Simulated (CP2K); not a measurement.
**GaAs: density, localisation and related maps**

The calculation's input:

```
&GLOBAL
  PROJECT gaas_scf
  RUN_TYPE ENERGY_FORCE
  PRINT_LEVEL LOW
&END GLOBAL
&FORCE_EVAL
  METHOD QS
  STRESS_TENSOR ANALYTICAL
  &DFT
    BASIS_SET_FILE_NAME BASIS_MOLOPT_UZH
    POTENTIAL_FILE_NAME POTENTIAL_UZH
    &MGRID
      CUTOFF 450
      REL_CUTOFF 60
      NGRIDS 5
    &END MGRID
    &QS
      METHOD GPW
      EPS_DEFAULT 1.0E-10
    &END QS
    &KPOINTS
      SCHEME MONKHORST-PACK 10 10 10
      GAMMA_CENTERED T
      SYMMETRY T
      SYMMETRY_BACKEND SPGLIB
    &END KPOINTS
    &SCF
      SCF_GUESS ATOMIC
      EPS_SCF 1.0E-6
      MAX_SCF 100
      ADDED_MOS 10
      CHOLESKY OFF
      EPS_EIGVAL 1.0E-7
      &DIAGONALIZATION ON
        ALGORITHM STANDARD
      &END DIAGONALIZATION
      &MIXING ON
        METHOD BROYDEN_MIXING
        ALPHA 0.4
        BETA 1.5
        NBUFFER 8
      &END MIXING
      &SMEAR ON
        METHOD FERMI_DIRAC
        ELECTRONIC_TEMPERATURE 580.23
      &END SMEAR
    &END SCF
    &XC
      &XC_FUNCTIONAL
        &GGA_X_PBE
        &END GGA_X_PBE
        &GGA_C_PBE
        &END GGA_C_PBE
      &END XC_FUNCTIONAL
    &END XC
    &PRINT
      &KPOINTS ON
      &END KPOINTS
      &MULLIKEN ON
      &END MULLIKEN
      &MO ON
        ENERGIES T
        OCCUPATION_NUMBERS T
        &EACH
          QS_SCF 0
        &END EACH
        ADD_LAST NUMERIC
      &END MO
      &LOWDIN ON
      &END LOWDIN
      &HIRSHFELD ON
        SHAPE_FUNCTION DENSITY
      &END HIRSHFELD
      &E_DENSITY_CUBE ON
        STRIDE 1
      &END E_DENSITY_CUBE
      &V_HARTREE_CUBE ON
        STRIDE 1
      &END V_HARTREE_CUBE
      &ELF_CUBE ON
        STRIDE 1
      &END ELF_CUBE
    &END PRINT
  &END DFT
  &SUBSYS
    &CELL
      ABC 3.9078544988 3.9078544988 3.9078544988
      ALPHA_BETA_GAMMA 101.2904564463 95.3338126292 135.3374440526
      PERIODIC XYZ
    &END CELL
    &COORD
      As  1.0746660153 2.6162374914 0.0000000000
      Ga  1.8874572903 -0.4476393357 1.8041217601
    &END COORD
    &KIND As
      BASIS_SET TZVP-MOLOPT-PBE-GTH-q5
      POTENTIAL GTH-PBE-q5
    &END KIND
    &KIND Ga
      BASIS_SET TZVP-MOLOPT-PBE-GTH-q13
      POTENTIAL GTH-PBE-q13
    &END KIND
    &PRINT
      &ATOMIC_COORDINATES ON
      &END ATOMIC_COORDINATES
      &CELL ON
      &END CELL
      &SYMMETRY ON
      &END SYMMETRY
    &END PRINT
  &END SUBSYS
  &PRINT
    &FORCES ON
    &END FORCES
    &STRESS_TENSOR ON
    &END STRESS_TENSOR
  &END PRINT
&END FORCE_EVAL
```

Command:

```sh
OMP_NUM_THREADS=1 cp2k.psmp -i gaas_scf.inp -o gaas_scf.out
```

Below, planes, directions and counts refer to the conventional cell (a = 4.96 Å, b = 5.26 Å, c = 2.97 Å, α = 90.00°, β = 90.00°, γ = 90.00°).

Space group Imm2; a structure from a database of computed crystals, not necessarily the ambient phase.

Theory: Kohn-Sham DFT of a periodic cell, PBE, GTH-PBE with UZH-TZVP basis (CP2K 2026.2).

In a pseudopotential calculation such maps are meaningful between the atoms, not at the nuclei.

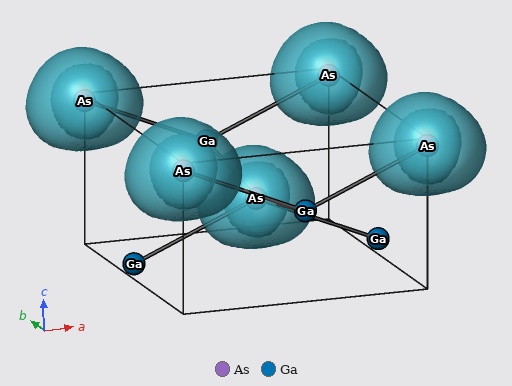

Figure 1. Isosurface of the electron localisation function at 0.75 (cyan), seen slightly off an axis. Only the valence region is drawn (cores and ρ < 0.01 e/Å³ removed). Sticks mark near contacts.

Question: Describe the localisation domains.

Answer: The ELF exceeds this value in two regions wrapped around As (the valence shell of each), counted in one cell of 4 atoms. Any copies at cell faces, edges or corners count once. Profiles from the grid: Ga–As (2.67 Å): the ELF is about 0.65 at the midpoint.

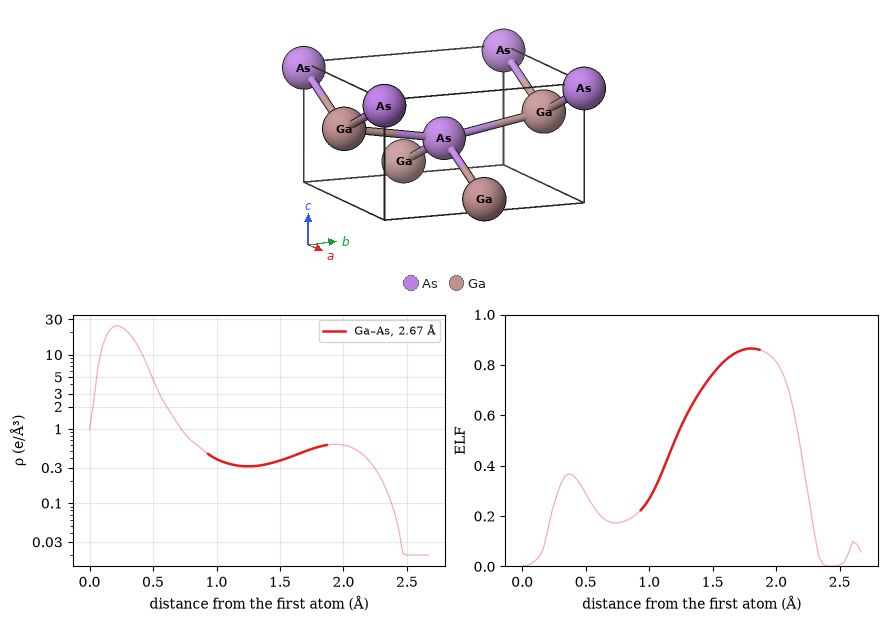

Figure 2. Valence electron density and electron localisation function along straight lines between neighbouring atoms. Thin, pale parts lie inside the atomic spheres. The structure is drawn too.

Question: What can be read from the curves?

Answer: Ga–As (2.67 Å): ρ at the midpoint is about 0.32 e/Å³; the ELF is about 0.65 at the midpoint.

Timing: a run of the PBE single point behind this (2 atoms in its input) took 65 s on one thread of Arm Neoverse V2. The host was shared with other jobs.
